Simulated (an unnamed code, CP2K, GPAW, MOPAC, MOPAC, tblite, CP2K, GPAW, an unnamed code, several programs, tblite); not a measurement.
**ZnSnP2: cheap methods against density-functional theory**

Aim: run ZnSnP2 through methods of unlike cost and see what each gets.

Method: no spin polarisation, static lattice; gaps from single points on the cell relaxed beforehand with r²SCAN, in MOPAC, tblite, CP2K, GPAW, the unnamed code (versions at each run).

### 1 Starting point

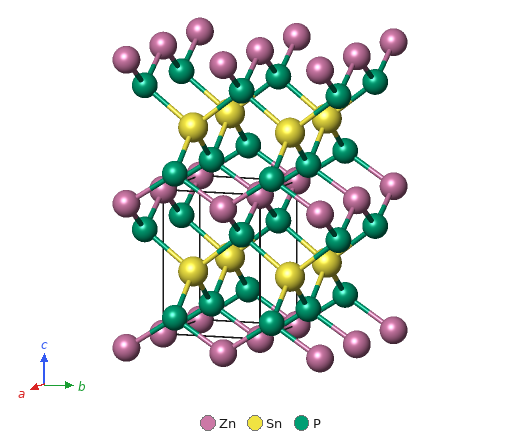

Start, viewed slightly off an axis; zinc pink, tin yellow, phosphorus teal. 2×2×2 cells are drawn. Atoms on the faces are drawn again on the opposite ones.

Coordinates:

```
Zn Sn P
1.0
     4.00522    0.00000    0.00000
     0.00000    4.00522    0.00000
     0.00000    0.00000    5.62996
Zn Sn P
1 1 2
Cartesian
  0.0000 0.0000 0.0000
  2.0026 2.0026 2.8150
  0.0000 2.0026 1.2776
  2.0026 0.0000 4.3524
```

The structure type (database structure) is imposed and need not be the compound's stable one.

### 2 PM6 (semi-empirical, MOPAC 23.2.5)

The gap of PM6 and PM7 is a difference of Hartree-Fock-like orbital energies, with no screening; it often comes out too large, and it hangs on the parameters.

The input, run.mop:

```
PM6 1SCF GRADIENTS AUX(PRECISION=6) THREADS=1
crystal as a cluster of 3x3x2 conventional cells

Zn 0.000000 1 0.000000 1 0.000000 1
Sn 2.002612 1 2.002612 1 2.814981 1
P 0.000000 1 2.002612 1 1.277553 1
P 2.002612 1 0.000000 1 4.352409 1
Zn 0.000000 1 0.000000 1 5.629962 1
Sn 2.002612 1 2.002612 1 8.444943 1
P 0.000000 1 2.002612 1 6.907515 1
P 2.002612 1 0.000000 1 9.982370 1
Zn 0.000000 1 4.005225 1 0.000000 1
Sn 2.002612 1 6.007837 1 2.814981 1
P 0.000000 1 6.007837 1 1.277553 1
P 2.002612 1 4.005225 1 4.352409 1
Zn 0.000000 1 4.005225 1 5.629962 1
Sn 2.002612 1 6.007837 1 8.444943 1
P 0.000000 1 6.007837 1 6.907515 1
P 2.002612 1 4.005225 1 9.982370 1
Zn 0.000000 1 8.010450 1 0.000000 1
Sn 2.002612 1 10.013062 1 2.814981 1
P 0.000000 1 10.013062 1 1.277553 1
P 2.002612 1 8.010450 1 4.352409 1
Zn 0.000000 1 8.010450 1 5.629962 1
Sn 2.002612 1 10.013062 1 8.444943 1
P 0.000000 1 10.013062 1 6.907515 1
P 2.002612 1 8.010450 1 9.982370 1
Zn 4.005225 1 0.000000 1 0.000000 1
Sn 6.007837 1 2.002612 1 2.814981 1
P 4.005225 1 2.002612 1 1.277553 1
P 6.007837 1 0.000000 1 4.352409 1
Zn 4.005225 1 0.000000 1 5.629962 1
Sn 6.007837 1 2.002612 1 8.444943 1
P 4.005225 1 2.002612 1 6.907515 1
P 6.007837 1 0.000000 1 9.982370 1
Zn 4.005225 1 4.005225 1 0.000000 1
Sn 6.007837 1 6.007837 1 2.814981 1
P 4.005225 1 6.007837 1 1.277553 1
P 6.007837 1 4.005225 1 4.352409 1
Zn 4.005225 1 4.005225 1 5.629962 1
Sn 6.007837 1 6.007837 1 8.444943 1
P 4.005225 1 6.007837 1 6.907515 1
P 6.007837 1 4.005225 1 9.982370 1
Zn 4.005225 1 8.010450 1 0.000000 1
Sn 6.007837 1 10.013062 1 2.814981 1
P 4.005225 1 10.013062 1 1.277553 1
P 6.007837 1 8.010450 1 4.352409 1
Zn 4.005225 1 8.010450 1 5.629962 1
Sn 6.007837 1 10.013062 1 8.444943 1
P 4.005225 1 10.013062 1 6.907515 1
P 6.007837 1 8.010450 1 9.982370 1
Zn 8.010450 1 0.000000 1 0.000000 1
Sn 10.013062 1 2.002612 1 2.814981 1
P 8.010450 1 2.002612 1 1.277553 1
P 10.013062 1 0.000000 1 4.352409 1
Zn 8.010450 1 0.000000 1 5.629962 1
Sn 10.013062 1 2.002612 1 8.444943 1
P 8.010450 1 2.002612 1 6.907515 1
P 10.013062 1 0.000000 1 9.982370 1
Zn 8.010450 1 4.005225 1 0.000000 1
Sn 10.013062 1 6.007837 1 2.814981 1
P 8.010450 1 6.007837 1 1.277553 1
P 10.013062 1 4.005225 1 4.352409 1
Zn 8.010450 1 4.005225 1 5.629962 1
Sn 10.013062 1 6.007837 1 8.444943 1
P 8.010450 1 6.007837 1 6.907515 1
P 10.013062 1 4.005225 1 9.982370 1
Zn 8.010450 1 8.010450 1 0.000000 1
Sn 10.013062 1 10.013062 1 2.814981 1
P 8.010450 1 10.013062 1 1.277553 1
P 10.013062 1 8.010450 1 4.352409 1
Zn 8.010450 1 8.010450 1 5.629962 1
Sn 10.013062 1 10.013062 1 8.444943 1
P 8.010450 1 10.013062 1 6.907515 1
P 10.013062 1 8.010450 1 9.982370 1
Tv 12.015674 1 0.000000 1 0.000000 1
Tv 0.000000 1 12.015674 1 0.000000 1
Tv 0.000000 1 0.000000 1 11.259923 1
```

Started as:

```sh
$ mopac run.mop
```

The log of the run, shortened:

```text
[...]
           Empirical Formula: Zn18 Sn18 P36  =    72 atoms
[...]
     SCF FIELD WAS ACHIEVED
[...]
                                                       MOPAC v23.2.5 Linux
          FINAL HEAT OF FORMATION =      -4602.26679 KCAL/MOL =  -19255.88425 KJ/MOL
          H.o.F. per unit cell    =       -255.68149 KCAL, for 18 unit cells, unit cell = Zn1 Sn1 P2
          GRADIENT NORM           =        956.34719          =       112.70660 PER ATOM
          IONIZATION POTENTIAL    =          7.917353 EV
          HOMO LUMO ENERGIES (EV) =         -7.917 -2.731
          NO. OF FILLED LEVELS    =        144
          MOLECULAR WEIGHT        =       4428.3154         POINT GROUP:  C1
          VOLUME OF UNIT CELL     =       1625.667 CUBIC ANGSTROMS
          DENSITY                 =          4.523 GRAMS/CC
                              A   =         12.016 ANGSTROMS
                              B   =         12.016 ANGSTROMS
                              C   =         11.260 ANGSTROMS
[...]
                             CARTESIAN COORDINATES
   1   Zn        0.000000000     0.000000000     0.000000000
   2   Sn        2.002612000     2.002612000     2.814981000
   3    P        0.000000000     2.002612000     1.277553000
   4    P        2.002612000     0.000000000     4.352409000
   5   Zn        0.000000000     0.000000000     5.629962000
   6   Sn        2.002612000     2.002612000     8.444943000
   7    P        0.000000000     2.002612000     6.907515000
   8    P        2.002612000     0.000000000     9.982370000
   9   Zn        0.000000000     4.005225000     0.000000000
  10   Sn        2.002612000     6.007837000     2.814981000
  11    P        0.000000000     6.007837000     1.277553000
  12    P        2.002612000     4.005225000     4.352409000
  13   Zn        0.000000000     4.005225000     5.629962000
[...]
              NET ATOMIC CHARGES AND DIPOLE CONTRIBUTIONS
  ATOM NO.   TYPE          CHARGE      No. of ELECS.   s-Pop       p-Pop       d-Pop
    1         Zn          -0.675496        2.6755     1.19818     1.47732
    2         Sn           0.205183        3.7948     1.39060     2.40422
    3          P           0.235138        4.7649     1.45475     3.28966     0.02046
    4          P           0.235099        4.7649     1.45469     3.28976     0.02046
    5         Zn          -0.675434        2.6754     1.19816     1.47727
    6         Sn           0.205274        3.7947     1.39071     2.40401
    7          P           0.235091        4.7649     1.45474     3.28972     0.02046
    8          P           0.235137        4.7649     1.45480     3.28960     0.02046
    9         Zn          -0.675492        2.6755     1.19817     1.47732
   10         Sn           0.205181        3.7948     1.39060     2.40422
   11          P           0.235140        4.7649     1.45475     3.28966     0.02046
   12          P           0.235097        4.7649     1.45468     3.28977     0.02046
[...]
 * JOB ENDED NORMALLY *
[...]
```

Gap 5.19 eV. The 72 atoms of the cluster fold only a few k-points onto the zone centre, so gap and energy may not be converged in the cluster's size.

### 3 GFN1-xTB (tight binding, tblite 0.8.0)

The input, run.py:

```python
import json
from ase import Atoms
from ase.build import make_supercell
from ase.units import Bohr, GPa, Hartree
from tblite.interface import Calculator

atoms = Atoms(['Zn', 'Sn', 'P', 'P'],
              cell=[[4.00522481, 0.0, 0.0], [0.0, 4.00522481, 0.0], [0.0, 0.0, 5.62996168]],
              scaled_positions=[[0.0, 0.0, 0.0], [0.5, 0.5, 0.5], [0.0, 0.5, 0.226920365], [0.5, 0.0, 0.773079635]],
              pbc=True)
cluster = make_supercell(atoms, [[3, 0, 0], [0, 3, 0], [0, 0, 2]])
calc = Calculator('GFN1-xTB', cluster.numbers, cluster.positions / Bohr, lattice=cluster.cell[:] / Bohr, periodic=cluster.pbc)
calc.set('temperature', 0.02 / Hartree)
calc.set('max-iter', 150)
res = calc.singlepoint()
levels = res.get('orbital-energies') * Hartree
nv = round(res.get('orbital-occupations').sum() / 2)
cells = len(cluster) // len(atoms)
out = {'energy_per_cell': res.get('energy') * Hartree / cells, 'homo': levels[nv - 1], 'lumo': levels[nv],
       'stress': (-res.get('virial') * Hartree / cluster.get_volume() / GPa).tolist(), 'charges': res.get('charges')[:len(atoms)].tolist(), 'electrons': 2 * nv / cells}
json.dump(out, open('results.json', 'w'))
for key, value in out.items():
    print(key, value)
```

Started as:

```sh
$ python run.py
```

The log of the run:

```text
------------------------------------------------------------
  cycle        total energy    energy error   density error
------------------------------------------------------------
      1     -156.1648847017  -1.5604222E+02   4.4272249E-01
      2     -156.1430895816   2.1795120E-02   2.5609054E-01
      3     -155.6538618176   4.8922776E-01   2.2652982E-01
      4     -156.6222826033  -9.6842079E-01   1.5717894E-03
      5     -156.6223182948  -3.5691481E-05   1.1330908E-03
      6     -156.6221247310   1.9356372E-04   1.5487102E-03
      7     -156.6223314162  -2.0668513E-04   8.2206396E-05
      8     -156.6223317664  -3.5024979E-07   2.8784780E-05
      9     -156.6223317920  -2.5539180E-08   1.3156735E-05
------------------------------------------------------------

energy_per_cell -236.77281835708396
homo -9.418406586225919
lumo -9.34085789862167
stress [[4.9225278639779315, 2.992172973467778e-07, -2.786776677274502e-08], [2.9921729735760745e-07, 4.922489655768405, 3.7273586929206033e-07], [-2.7867766564558295e-08, 3.727358691612083e-07, 4.547352614830602]]
charges [0.11538533047292243, 0.06255918940776237, -0.08897703667551805, -0.08895223514734231]
electrons 16.0
```

Hardware: 1 thread of Arm Neoverse V2, shared host.

Gap 0.08 eV; pressure 4.8 GPa. The 72 atoms of the cluster fold only a few k-points onto the zone centre, so gap and energy may not be converged in the cluster's size.

Further single points at scaled volumes (the reference cell, shape and fractional coordinates held; logs not shown):

```tsv
volume (Å³/atom)	energy (meV/atom, from the lowest)
19.87	193.9
21.22	85.1
22.58	22.2
23.93	0.0
25.29	8.2
```

A third-order Birch-Murnaghan fit gives V₀ = 24.20 Å³ an atom and B₀ = 65 GPa, with shape and fractional coordinates held.

### 4 GFN2-xTB (tight binding, tblite 0.8.0)

The input, run.py:

```python
import json
from ase import Atoms
from ase.build import make_supercell
from ase.units import Bohr, GPa, Hartree
from tblite.interface import Calculator

atoms = Atoms(['Zn', 'Sn', 'P', 'P'],
              cell=[[4.00522481, 0.0, 0.0], [0.0, 4.00522481, 0.0], [0.0, 0.0, 5.62996168]],
              scaled_positions=[[0.0, 0.0, 0.0], [0.5, 0.5, 0.5], [0.0, 0.5, 0.226920365], [0.5, 0.0, 0.773079635]],
              pbc=True)
cluster = make_supercell(atoms, [[3, 0, 0], [0, 3, 0], [0, 0, 2]])
calc = Calculator('GFN2-xTB', cluster.numbers, cluster.positions / Bohr, lattice=cluster.cell[:] / Bohr, periodic=cluster.pbc)
calc.set('temperature', 0.02 / Hartree)
calc.set('max-iter', 150)
res = calc.singlepoint()
levels = res.get('orbital-energies') * Hartree
nv = round(res.get('orbital-occupations').sum() / 2)
cells = len(cluster) // len(atoms)
out = {'energy_per_cell': res.get('energy') * Hartree / cells, 'homo': levels[nv - 1], 'lumo': levels[nv],
       'stress': (-res.get('virial') * Hartree / cluster.get_volume() / GPa).tolist(), 'charges': res.get('charges')[:len(atoms)].tolist(), 'electrons': 2 * nv / cells}
json.dump(out, open('results.json', 'w'))
for key, value in out.items():
    print(key, value)
```

Started as:

```sh
$ python run.py
```

The log of the run:

```text
------------------------------------------------------------
  cycle        total energy    energy error   density error
------------------------------------------------------------
      1     -127.7720545353  -1.2822971E+02   3.9078131E-01
      2      55.78054761510   1.8355260E+02   8.1642062E-01
      3     -108.2539757788  -1.6403452E+02   7.2894692E-01
      4     -125.1929134240  -1.6938938E+01   4.0648968E-01
      5     -134.6853213431  -9.4924079E+00   3.3402122E-01
      6     -140.3924489067  -5.7071276E+00   9.2234774E-02
      7     -140.2904621350   1.0198677E-01   7.8243707E-02
      8     -141.2165086356  -9.2604650E-01   2.7482864E-02
      9     -141.2568942363  -4.0385601E-02   3.4580433E-02
     10     -141.2614458562  -4.5516198E-03   3.0232041E-02
     11     -141.0114128690   2.5003299E-01   5.8113174E-02
     12     -141.0083276621   3.0852068E-03   5.7197976E-02
     13     -141.0080738980   2.5376411E-04   5.7225792E-02
     14     -141.2399602539  -2.3188636E-01   1.7611711E-02
     15     -141.2507020791  -1.0741825E-02   1.3886225E-02
     16     -141.2552713262  -4.5692470E-03   1.1872286E-02
     17     -141.2615829677  -6.3116415E-03   8.3649144E-03
     18     -141.2641798930  -2.5969253E-03   6.3641997E-03
     19     -141.2659921809  -1.8122879E-03   4.3184111E-03
     20     -141.2665989211  -6.0674022E-04   3.1549524E-03
     21     -141.2668000503  -2.0112914E-04   2.3102927E-03
     22     -141.2668741062  -7.4055917E-05   1.6675051E-03
     23     -141.2668560691   1.8037077E-05   1.7898642E-03
     24     -141.2668336935   2.2375642E-05   1.8909035E-03
     25     -141.2668789057  -4.5212277E-05   1.4381935E-03
     26     -141.2669150567  -3.6150928E-05   1.1024005E-03
     27     -141.2669455097  -3.0453082E-05   8.3436622E-04
     28     -141.2669782440  -3.2734286E-05   5.5108400E-04
     29     -141.2669926938  -1.4449748E-05   3.9713127E-04
     30     -141.2669990015  -6.3076722E-06   3.1572939E-04
     31     -141.2669999269  -9.2540913E-07   3.0516529E-04
     32     -141.2670008152  -8.8830677E-07   2.7056911E-04
     33     -141.2670055651  -4.7498940E-06   1.5403125E-04
     34     -141.2670079673  -2.4022385E-06   7.1709786E-05
     35     -141.2670080254  -5.8138710E-08   6.8811006E-05
     36     -141.2670079898   3.5608906E-08   6.8588085E-05
     37     -141.2670080185  -2.8679693E-08   6.5589213E-05
     38     -141.2670081209  -1.0242707E-07   5.9856244E-05
     39     -141.2670083902  -2.6924491E-07   4.4835018E-05
     40     -141.2670085888  -1.9864675E-07   2.6901190E-05
     41     -141.2670086185  -2.9673203E-08   1.8334449E-05
------------------------------------------------------------

energy_per_cell -213.55950577920842
homo -9.515831025965637
lumo -9.465022953294218
stress [[0.5906788640767333, -1.08117416522317e-07, -8.417638694112799e-07], [-1.0811741653012822e-07, 0.5906945182741425, 7.694244619163009e-07], [-8.417638690373478e-07, 7.694244618486656e-07, -0.09162062920324587]]
charges [0.0162653671973918, 0.10670696141969432, -0.061488704508228416, -0.06148838728050625]
electrons 16.0
```

Gap 0.05 eV; pressure 0.4 GPa. The 72 atoms of the cluster fold only a few k-points onto the zone centre, so gap and energy may not be converged in the cluster's size.

Further single points at scaled volumes (the reference cell, shape and fractional coordinates held; logs not shown):

```tsv
volume (Å³/atom)	energy (meV/atom, from the lowest)
19.87	73.5
21.22	16.7
22.58	0.0
23.93	4.7
25.29	28.2
```

A third-order Birch-Murnaghan fit gives V₀ = 22.82 Å³ an atom and B₀ = 45 GPa, with shape and fractional coordinates held.

### 5 PBE/DZVP (small basis, CP2K 2026.2)

A small atomic basis brings errors of its own in gap and pressure, and the grid adds noise to the pressure.

The input, run.inp:

```
&GLOBAL
 PROJECT run
 RUN_TYPE ENERGY_FORCE
 PRINT_LEVEL LOW
&END GLOBAL
&FORCE_EVAL
 METHOD QS
 STRESS_TENSOR ANALYTICAL
 &DFT
  BASIS_SET_FILE_NAME BASIS_MOLOPT
  POTENTIAL_FILE_NAME GTH_POTENTIALS
  &QS
   EXTRAPOLATION USE_GUESS
  &END QS
  &MGRID
   CUTOFF 500
   REL_CUTOFF 50
  &END MGRID
  &XC
   &XC_FUNCTIONAL PBE
   &END XC_FUNCTIONAL
  &END XC
  &KPOINTS
   SCHEME MONKHORST-PACK 5 5 5
   SYMMETRY F
   FULL_GRID F
  &END KPOINTS
  &SCF
   ADDED_MOS 10
   EPS_SCF 1e-6
   MAX_SCF 80
   &DIAGONALIZATION
   &END DIAGONALIZATION
   &MIXING
    METHOD BROYDEN_MIXING
    ALPHA 0.3
   &END MIXING
   &SMEAR
    METHOD FERMI_DIRAC
    ELECTRONIC_TEMPERATURE [K] 232
   &END SMEAR
   &PRINT
    &ITERATION_INFO
    &END ITERATION_INFO
   &END PRINT
  &END SCF
  &PRINT
   &BAND_STRUCTURE
    FILE_NAME bands.bs
    ADDED_MOS 6
    &KPOINT_SET
     UNITS B_VECTOR
     SPECIAL_POINT 0.00000000 0.00000000 0.00000000
     NPOINTS 0
    &END KPOINT_SET
    &KPOINT_SET
     UNITS B_VECTOR
     SPECIAL_POINT 0.00000000 0.50000000 0.00000000
     NPOINTS 0
    &END KPOINT_SET
    &KPOINT_SET
     UNITS B_VECTOR
     SPECIAL_POINT 0.50000000 0.50000000 0.00000000
     NPOINTS 0
    &END KPOINT_SET
    &KPOINT_SET
     UNITS B_VECTOR
     SPECIAL_POINT 0.00000000 0.00000000 0.50000000
     NPOINTS 0
    &END KPOINT_SET
    &KPOINT_SET
     UNITS B_VECTOR
     SPECIAL_POINT 0.00000000 0.50000000 0.50000000
     NPOINTS 0
    &END KPOINT_SET
    &KPOINT_SET
     UNITS B_VECTOR
     SPECIAL_POINT 0.50000000 0.50000000 0.50000000
     NPOINTS 0
    &END KPOINT_SET
    &KPOINT_SET
     UNITS B_VECTOR
     SPECIAL_POINT 0.25000000 0.00000000 0.00000000
     NPOINTS 0
    &END KPOINT_SET
    &KPOINT_SET
     UNITS B_VECTOR
     SPECIAL_POINT 0.00000000 0.25000000 0.00000000
     NPOINTS 0
    &END KPOINT_SET
    &KPOINT_SET
     UNITS B_VECTOR
     SPECIAL_POINT 0.00000000 0.00000000 0.25000000
     NPOINTS 0
    &END KPOINT_SET
    &KPOINT_SET
     UNITS B_VECTOR
     SPECIAL_POINT 0.25000000 0.25000000 0.00000000
     NPOINTS 0
    &END KPOINT_SET
    &KPOINT_SET
     UNITS B_VECTOR
     SPECIAL_POINT 0.25000000 0.00000000 0.25000000
     NPOINTS 0
    &END KPOINT_SET
    &KPOINT_SET
     UNITS B_VECTOR
     SPECIAL_POINT 0.00000000 0.25000000 0.25000000
     NPOINTS 0
    &END KPOINT_SET
    &KPOINT_SET
     UNITS B_VECTOR
     SPECIAL_POINT 0.25000000 0.25000000 0.25000000
     NPOINTS 0
    &END KPOINT_SET
   &END BAND_STRUCTURE
  &END PRINT
 &END DFT
 &SUBSYS
  &CELL
   A 4.00522481 0.00000000 0.00000000
   B 0.00000000 4.00522481 0.00000000
   C 0.00000000 0.00000000 5.62996168
  &END CELL
  &COORD
   SCALED
   Zn 0.00000000 0.00000000 0.00000000
   Sn 0.50000000 0.50000000 0.50000000
   P 0.00000000 0.50000000 0.22692037
   P 0.50000000 0.00000000 0.77307963
  &END COORD
  &KIND Zn
   BASIS_SET DZVP-MOLOPT-SR-GTH
   POTENTIAL GTH-PBE
  &END KIND
  &KIND Sn
   BASIS_SET DZVP-MOLOPT-SR-GTH
   POTENTIAL GTH-PBE
  &END KIND
  &KIND P
   BASIS_SET DZVP-MOLOPT-SR-GTH
   POTENTIAL GTH-PBE
  &END KIND
 &END SUBSYS
 &PRINT
  &STRESS_TENSOR
  &END STRESS_TENSOR
  &FORCES
  &END FORCES
 &END PRINT
&END FORCE_EVAL
```

Started as:

```sh
$ cp2k.psmp -i run.inp
```

The log of the run, shortened:

```text
[...]
 CP2K| version string:                                       CP2K version 2026.2
[...]
                             - Atoms:                                          4
[...]
                             - Spherical basis functions:                     64
[...]
 Number of electrons:                                                         26
[...]
     1 NoMix/Diag. 0.30E+00     1.64407185       -77.4010148353 -7.74E+01
[...]
    12 Broy./Diag. 0.30E+00     0.00000074       -77.2248635392 -3.38E-05
  *** SCF run converged in    12 steps ***
[...]
  Overlap energy of the core charge distribution:               0.00000000308321
  Self energy of the core charge distribution:               -119.91237225118240
  Core Hamiltonian energy:                                     34.09230650829115
  Hartree energy:                                              22.01624084808405
  Exchange-correlation energy:                                -13.42103864727507
  Electronic entropic energy:                                  -0.00000000018608
  Fermi energy:                                                 0.16808781446612
  Total energy:                                               -77.22486353918512
  Total energy (extrapolated to T->0):                        -77.22486353909208
[...]
 ENERGY| Total FORCE_EVAL ( QS ) energy [hartree]            -77.224858595803738
 FORCES| Atomic forces [hartree/bohr]
 FORCES|   Atom     x               y               z               |f|
 FORCES|      1  9.31458453E-09  9.03526393E-09 -1.59298276E-09   1.30742141E-08
 FORCES|      2  5.43536531E-12  4.79338559E-12 -1.80311750E-09   1.80313207E-09
 FORCES|      3  4.06963040E-12 -2.44252198E-11 -2.52028305E-03   2.52028305E-03
 FORCES|      4 -6.90991829E-11  8.32767537E-12  2.52029415E-03   2.52029415E-03
 FORCES| Sum     9.25499034E-09  9.02395977E-09  7.70229994E-09
 FORCES| Total atomic force                                       1.50469971E-08
[...]
```

It took 11 s on 2 threads of Arm Neoverse V2, shared host; peak memory 0.31 GiB.

Gap 0.57 eV; pressure 2.9 GPa.

Further single points at scaled volumes (the reference cell, shape and fractional coordinates held; logs not shown):

```tsv
volume (Å³/atom)	energy (meV/atom, from the lowest)
19.87	153.5
21.22	52.0
22.58	5.4
23.93	0.0
25.29	22.6
```

A third-order Birch-Murnaghan fit gives V₀ = 23.49 Å³ an atom and B₀ = 65 GPa, with shape and fractional coordinates held.

(Continued in part 2 of 2.)
